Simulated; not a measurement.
# Band structures of MoSeS and WSeS

MoSeS and WSeS in single layers of one structure, both computed with PBE. They differ in one element alone, Mo and W, which stand in one column of the periodic table. Each panel has its zero at its own valence-band top.

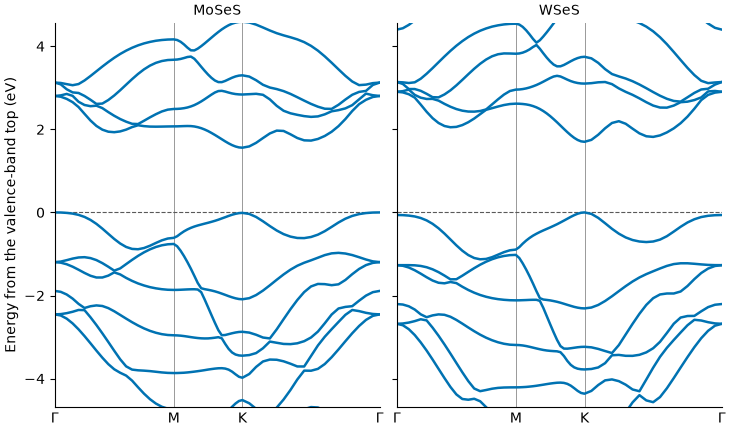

| compound | a (Å) | gap on the path (eV) | kind | valence top | conduction bottom |
| --- | --- | --- | --- | --- | --- |
| MoSeS | 3.25 | 1.56 | indirect | Γ | K |
| WSeS | 3.25 | 1.70 | direct | K | K |

From MoSeS to WSeS the gap rises, from 1.56 to 1.70 eV. MoSeS is indirect and WSeS is direct. Spin–orbit coupling is left out, which matters most for the heaviest of them.

What the underlying runs cost (SCF and bands, PBE, 3 atoms, k-mesh 9×9×1, cutoff 420 eV), on shared hosts:

| formula | hardware | wall time |
| --- | --- | --- |
| MoSeS | 4 threads of Intel Xeon 6975P-C (Granite Rapids) | 3.7 s |
| WSeS | 4 threads of Intel Xeon Platinum 8375C at 2.90GHz (Ice Lake) | 7.5 s |
